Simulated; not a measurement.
# Na₂S: what Al Kα photoemission sees of the valence band

Na₂S (space group Fm3̄m, No. 225); a = 6.547 Å. Computed with PBE (a plane-wave cutoff of 420 eV and 8 × 8 × 8 k-points); the density of states was taken on 12 × 12 × 12 k-points. Each shell's density of states is weighted with its atomic cross section and its angular factor (unpolarised light, analyser at 60°) and broadened (Gaussian of 0.15 eV, Lorentzian of 0.1 eV growing by 0.03 eV per eV of depth).

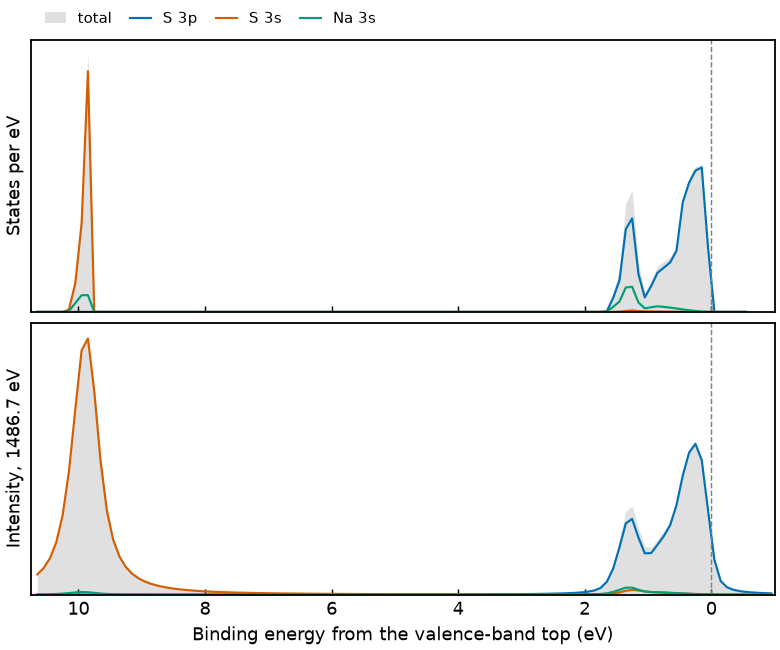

Of the filled states in the plot 23 % are S 3s, but they give 57 % of the intensity that these states yield at 1486.7 eV, since their cross section per electron is the larger one. In the plot the spectrum peaks at 0.3 eV (S 3p, 99 %), 1.3 eV (S 3p, 86 %) and 9.9 eV (S 3s, 99 %). Another strong line lies outside the plot: Na 2p at 22.3 eV.

Kohn–Sham levels stand in for ionisation energies here, which is an approximation.

Measured cost: 6.8 s on 2 threads of Arm Neoverse V1, shared host (SCF, bands and DOS, PBE, Na2S, 3 atoms, k-mesh 8×8×8, cutoff 420 eV, dense mesh 12×12×12).
